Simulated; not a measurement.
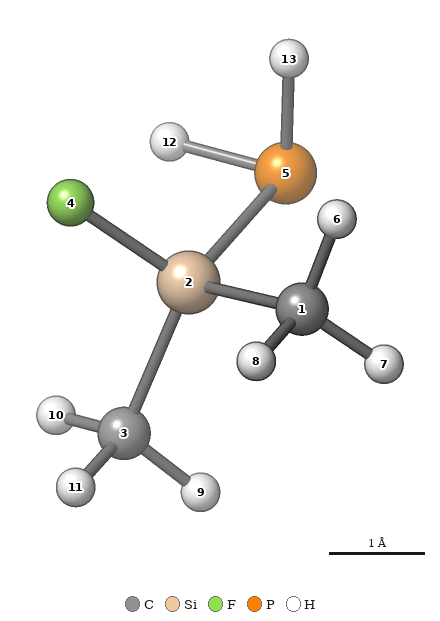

*The starting structure (ball-and-stick view, seen at a tilt; atoms are numbered from 1 in the order of the input).*

Bond lengths as drawn: C–H 1.09 Å, C–Si 1.86 Å, F–Si 1.61 Å, H–P 1.42 Å and P–Si 2.25 Å.

Molecular dynamics of C$_{2}$H$_{8}$FPSi (part 1 of 2)

The run: molecular dynamics of C$_{2}$H$_{8}$FPSi. Method and program: RKS PBE/6-31G*.

The geometry comes from this level: PBE0-D4/def2-TZVP. Figures and captions count atoms from 1; the log counts them from 0 in places.

### The program's output
```
Functional definition: PBE
  name "PBE"
  cite "Perdew, Burke & Ernzerhof, Phys. Rev. Lett. 77, 3865 (1996) doi:10.1103/PhysRevLett.77.3865"
  parent pbe
  parameter kappa = 0.804
  parameter beta = 0.06672455060314922
  exchange = pbe_x(kappa = kappa, mu = beta*pi^2/3)
  correlation = pbe_c(beta = beta)
1234 factors; their error is unknown
mean field evaluation 1: about -22063.5718 eV, gradient 7.1e1 eV
mean field evaluation 2: about -22051.3850 eV, gradient 9.7e1 eV
mean field evaluation 4: about -22074.8938 eV, gradient 6.1e0 eV
mean field evaluation 8: about -22074.9654 eV, gradient 3.3e-1 eV
mean field evaluation 16: about -22074.8823 eV, gradient 1.3e-4 eV
mean field -22074.88232974 eV, -811.2369627252 hartree, gradient 3.3e-5 eV, S^2 0.000000; 0 other end points of the search recorded, 0 dependent functions left out
the calculation of the forces begins
reference -22074.88236298 eV, -811.2369639469 hartree; 29, 29 occupied and 70, 70 virtual orbitals, 1234 factors
md step     0: t =     0.00 fs  T =   300.0 K  F+E_penalty+E_count = -22074.88232974 eV  E_kin = 0.426558 eV  conserved = -22074.45577174 eV  (27 SCF iters)
these checks for a lower state are left out or cut short: starts, cluster_reference, orbital_swaps, neighbouring_geometries, increment
1234 factors; their error is unknown
mean field -22074.85730801 eV, -811.2360431936 hartree, gradient 2.2e-5 eV, S^2 0.000000; 0 other end points of the search recorded, 0 dependent functions left out
[... from here on the field's lines of each further geometry are left out, up to the last ...]
md step     1: t =     0.50 fs  T =   282.7 K  F+E_penalty+E_count = -22074.85730801 eV  E_kin = 0.402001 eV  conserved = -22074.45530670 eV  (29 SCF iters)
md step     2: t =     1.00 fs  T =   257.3 K  F+E_penalty+E_count = -22074.82044378 eV  E_kin = 0.365886 eV  conserved = -22074.45455747 eV  (29 SCF iters)
md step     3: t =     1.50 fs  T =   231.9 K  F+E_penalty+E_count = -22074.78356126 eV  E_kin = 0.329767 eV  conserved = -22074.45379442 eV  (29 SCF iters)
md step     4: t =     2.00 fs  T =   214.6 K  F+E_penalty+E_count = -22074.75852071 eV  E_kin = 0.305174 eV  conserved = -22074.45334675 eV  (28 SCF iters)
md step     5: t =     2.50 fs  T =   210.2 K  F+E_penalty+E_count = -22074.75224228 eV  E_kin = 0.298824 eV  conserved = -22074.45341826 eV  (28 SCF iters)
md step     6: t =     3.00 fs  T =   217.8 K  F+E_penalty+E_count = -22074.76364957 eV  E_kin = 0.309689 eV  conserved = -22074.45396012 eV  (29 SCF iters)
md step     7: t =     3.50 fs  T =   231.9 K  F+E_penalty+E_count = -22074.78439555 eV  E_kin = 0.329694 eV  conserved = -22074.45470175 eV  (30 SCF iters)
md step     8: t =     4.00 fs  T =   244.5 K  F+E_penalty+E_count = -22074.80291436 eV  E_kin = 0.347597 eV  conserved = -22074.45531687 eV  (30 SCF iters)
md step     9: t =     4.50 fs  T =   248.8 K  F+E_penalty+E_count = -22074.80938104 eV  E_kin = 0.353790 eV  conserved = -22074.45559100 eV  (30 SCF iters)
md step    10: t =     5.00 fs  T =   241.7 K  F+E_penalty+E_count = -22074.79909879 eV  E_kin = 0.343615 eV  conserved = -22074.45548350 eV  (31 SCF iters)
md step    11: t =     5.50 fs  T =   223.8 K  F+E_penalty+E_count = -22074.77329697 eV  E_kin = 0.318209 eV  conserved = -22074.45508788 eV  (30 SCF iters)
md step    12: t =     6.00 fs  T =   199.2 K  F+E_penalty+E_count = -22074.73782707 eV  E_kin = 0.283273 eV  conserved = -22074.45455414 eV  (31 SCF iters)
md step    13: t =     6.50 fs  T =   173.6 K  F+E_penalty+E_count = -22074.70087791 eV  E_kin = 0.246850 eV  conserved = -22074.45402808 eV  (30 SCF iters)
md step    14: t =     7.00 fs  T =   152.6 K  F+E_penalty+E_count = -22074.67066560 eV  E_kin = 0.217044 eV  conserved = -22074.45362199 eV  (31 SCF iters)
md step    15: t =     7.50 fs  T =   140.8 K  F+E_penalty+E_count = -22074.65360381 eV  E_kin = 0.200196 eV  conserved = -22074.45340755 eV  (31 SCF iters)
md step    16: t =     8.00 fs  T =   140.4 K  F+E_penalty+E_count = -22074.65309879 eV  E_kin = 0.199678 eV  conserved = -22074.45342058 eV  (31 SCF iters)
md step    17: t =     8.50 fs  T =   151.4 K  F+E_penalty+E_count = -22074.66894514 eV  E_kin = 0.215283 eV  conserved = -22074.45366248 eV  (32 SCF iters)
md step    18: t =     9.00 fs  T =   171.0 K  F+E_penalty+E_count = -22074.69730659 eV  E_kin = 0.243209 eV  conserved = -22074.45409798 eV  (30 SCF iters)
md step    19: t =     9.50 fs  T =   194.6 K  F+E_penalty+E_count = -22074.73132259 eV  E_kin = 0.276675 eV  conserved = -22074.45464796 eV  (30 SCF iters)
the calculation of the forces begins
reference -22074.76245162 eV, -811.2325572855 hartree; 29, 29 occupied and 70, 70 virtual orbitals, 1234 factors
1234 factors; their error is unknown
mean field evaluation 192: about -22074.7624 eV, gradient 5.3e-2 eV
mean field -22074.76241800 eV, -811.2325560500 hartree, gradient 2.6e-5 eV, S^2 0.000000; 1 other end points of the search recorded, 0 dependent functions left out
the calculation of the forces begins
reference -22074.76245162 eV, -811.2325572855 hartree; 29, 29 occupied and 70, 70 virtual orbitals, 1234 factors
md step    20: t =    10.00 fs  T =   216.1 K  F+E_penalty+E_count = -22074.76241800 eV  E_kin = 0.307229 eV  conserved = -22074.45518915 eV  (30 SCF iters)
```

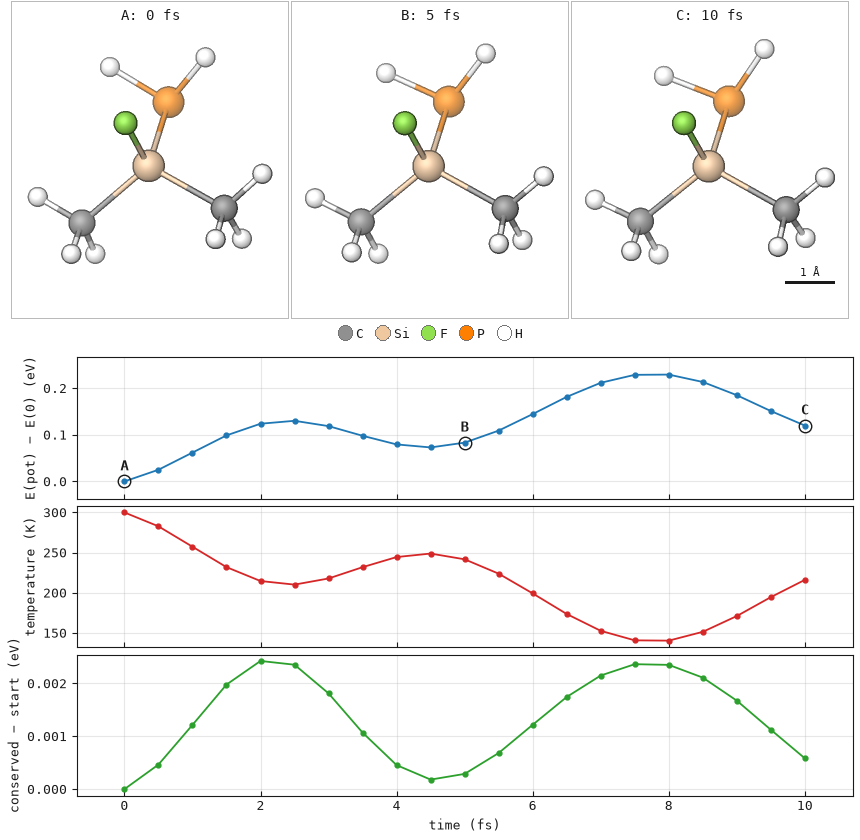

*Frames of the molecular dynamics (ball-and-stick, seen at a tilt) above the curves, on which the letters mark them.*

The trajectory kept here has 21 frames over 10 fs. The temperature starts at 300 K, ranges from 140 to 300 K and averages 182 K over the second half. The potential energy ends 0.120 eV above its first value. The conserved quantity stays within 0.0024 eV. After an unweighted best fit of the last frame on the first, the root-mean-square displacement is 0.13 Å, and H13 has moved furthest (0.23 Å).

```
Total energy: -22074.76245162 eV, -811.2325572855 hartree
Atom 0 at    -1.720156     0.323853    -0.447070 Å, force    -0.599144    -0.430400     0.196969 eV/Å
Atom 1 at     0.160300     0.151168    -0.247335 Å, force    -0.086825     0.954918     0.270964 eV/Å
Atom 2 at     0.749438    -1.602874    -0.024550 Å, force    -1.117305    -0.328022     0.215587 eV/Å
Atom 3 at     0.883556     0.698389    -1.613449 Å, force    -0.032847     0.142403    -0.099426 eV/Å
Atom 4 at     0.842562     1.372057     1.605709 Å, force     0.290431    -0.287123    -0.638662 eV/Å
Atom 5 at    -2.068937     1.346848    -0.734523 Å, force     0.330846    -0.361724     0.348758 eV/Å
Atom 6 at    -2.241983    -0.001815     0.501274 Å, force     0.385700     0.443765    -0.530414 eV/Å
Atom 7 at    -2.126256    -0.352930    -1.228336 Å, force     0.233794     0.041689     0.002867 eV/Å
Atom 8 at     0.182350    -2.017742     0.837557 Å, force     0.230180    -0.121258    -0.150249 eV/Å
Atom 9 at     1.811205    -1.774613     0.133320 Å, force     0.433465     0.150247     0.053368 eV/Å
Atom 10 at     0.426362    -2.157398    -0.923766 Å, force     0.086567    -0.134915     0.028448 eV/Å
Atom 11 at     2.197656     1.081961     1.130283 Å, force    -0.306067     0.444509     0.326967 eV/Å
Atom 12 at     0.747562     2.720204     1.051257 Å, force     0.151202    -0.514091    -0.025179 eV/Å
Dipole moment:    -0.214281    -0.242733    -0.045138 e Å
```

### Trajectory as extended XYZ (Å, eV, eV/Å), 16 of the 21 frames kept, from step=0 to step=20
```
13
Properties=species:S:1:pos:R:3:forces:R:3 step=0 time_fs=0.0 energy=-22074.88233 temperature=300.0
C    -1.6674    0.3245   -0.4403   -0.0084  -0.0126   0.0514
Si    0.1721    0.1564   -0.2283   -0.2240  -0.1491   0.5803
C     0.7070   -1.6121   -0.0209   -0.0213  -0.0021   0.0493
F     0.8653    0.7156   -1.5707    0.4805   0.3906  -0.9166
P     0.8331    1.3542    1.5599   -0.2032  -0.1620   0.4062
H    -1.9548    1.3684   -0.5841   -0.1262   0.3292  -0.0536
H    -2.1930   -0.0543    0.4399   -0.2090  -0.1179   0.2709
H    -2.0055   -0.2436   -1.3110   -0.1276  -0.1768  -0.2753
H     0.2528   -2.0500    0.8716   -0.1325  -0.1804   0.2843
H     1.7921   -1.6878    0.0786    0.3503  -0.0594   0.0308
H     0.4032   -2.2075   -0.8861   -0.0897  -0.2076  -0.2687
H     2.2046    1.3021    1.1931    0.3295   0.0323  -0.0488
H     0.6108    2.5994    0.9132   -0.0183   0.3157  -0.1101
13
Properties=species:S:1:pos:R:3:forces:R:3 step=1 time_fs=0.5 energy=-22074.85731 temperature=282.7
C    -1.6700    0.3255   -0.4395    0.3555  -0.2610  -0.2333
Si    0.1717    0.1558   -0.2297   -0.2427  -0.0823   0.6007
C     0.7088   -1.6114   -0.0210    0.2346   0.1628  -0.0710
F     0.8658    0.7143   -1.5720    0.4775   0.3979  -0.9156
P     0.8338    1.3554    1.5621   -0.2874  -0.2842   0.4243
H    -1.9588    1.3536   -0.5971   -0.2260   0.7768  -0.0568
H    -2.1880   -0.0530    0.4279   -0.4388  -0.2374   0.7057
H    -2.0158   -0.2444   -1.3010   -0.1144  -0.2795  -0.4112
H     0.2506   -2.0413    0.8631   -0.2421  -0.3150   0.5197
H     1.7974   -1.6941    0.0812    0.2009  -0.0297   0.0221
H     0.4048   -2.2007   -0.8857   -0.1204  -0.2844  -0.3649
H     2.1987    1.2860    1.1890    0.4169   0.0565  -0.0620
H     0.6157    2.6014    0.9239   -0.0135   0.3796  -0.1577
13
Properties=species:S:1:pos:R:3:forces:R:3 step=3 time_fs=1.5 energy=-22074.78356 temperature=231.9
C    -1.6751    0.3275   -0.4380    0.9136  -0.6810  -0.7602
Si    0.1708    0.1548   -0.2324   -0.2676   0.0587   0.6213
C     0.7125   -1.6099   -0.0212    0.6703   0.3499  -0.2661
F     0.8669    0.7119   -1.5748    0.4617   0.4042  -0.8962
P     0.8349    1.3578    1.5666   -0.3896  -0.4673   0.4171
H    -1.9688    1.3303   -0.6236   -0.3817   1.4643  -0.0616
H    -2.1818   -0.0523    0.4098   -0.8089  -0.4138   1.4188
H    -2.0373   -0.2483   -1.2841   -0.0550  -0.4161  -0.5721
H     0.2442   -2.0266    0.8504   -0.3955  -0.5119   0.8467
H     1.8091   -1.7070    0.0865   -0.1209   0.0320   0.0018
H     0.4070   -2.1893   -0.8876   -0.1468  -0.3698  -0.4565
H     2.1900    1.2542    1.1804    0.5122   0.1047  -0.0705
H     0.6254    2.6084    0.9440    0.0080   0.4463  -0.2227
13
Properties=species:S:1:pos:R:3:forces:R:3 step=4 time_fs=2.0 energy=-22074.75852 temperature=214.6
C    -1.6774    0.3283   -0.4375    1.0190  -0.8094  -0.9395
Si    0.1703    0.1542   -0.2337   -0.2723   0.1316   0.6231
C     0.7146   -1.6091   -0.0214    0.7953   0.3491  -0.3123
F     0.8676    0.7107   -1.5764    0.4489   0.4033  -0.8780
P     0.8354    1.3589    1.5689   -0.4024  -0.5237   0.3874
H    -1.9750    1.3236   -0.6370   -0.4090   1.6088  -0.0424
H    -2.1813   -0.0533    0.4055   -0.8938  -0.4295   1.6004
H    -2.0483   -0.2516   -1.2777   -0.0056  -0.4389  -0.5849
H     0.2397   -2.0209    0.8470   -0.4148  -0.5546   0.8954
H     1.8147   -1.7133    0.0891   -0.2656   0.0615  -0.0074
H     0.4076   -2.1849   -0.8902   -0.1391  -0.3720  -0.4405
H     2.1874    1.2387    1.1759    0.5146   0.1304  -0.0634
H     0.6302    2.6134    0.9534    0.0247   0.4434  -0.2380
13
Properties=species:S:1:pos:R:3:forces:R:3 step=5 time_fs=2.5 energy=-22074.75224 temperature=210.2
C    -1.6795    0.3289   -0.4371    0.9711  -0.8690  -1.0334
Si    0.1698    0.1537   -0.2349   -0.2715   0.2051   0.6203
C     0.7168   -1.6082   -0.0216    0.8352   0.2826  -0.3130
F     0.8683    0.7096   -1.5780    0.4331   0.3997  -0.8544
P     0.8359    1.3600    1.5712   -0.3893  -0.5564   0.3395
H    -1.9822    1.3208   -0.6505   -0.3900   1.5856   0.0037
H    -2.1830   -0.0553    0.4050   -0.8878  -0.3784   1.6228
H    -2.0593   -0.2560   -1.2727    0.0568  -0.4289  -0.5524
H     0.2342   -2.0166    0.8457   -0.3866  -0.5544   0.8546
H     1.8197   -1.7195    0.0918   -0.3851   0.0885  -0.0147
H     0.4079   -2.1814   -0.8938   -0.1176  -0.3480  -0.3832
H     2.1861    1.2235    1.1712    0.4870   0.1581  -0.0482
H     0.6352    2.6195    0.9621    0.0449   0.4151  -0.2416
```

The run behind this (13 atoms in its input) needed 27 s on 4 threads of Arm Neoverse V1. Command: `dft run in.yaml --threads 4 --pin off --events-out ev --progress --plain --max-ram 10444MiB`. The host was shared, so the time is rough. The program was a development build.
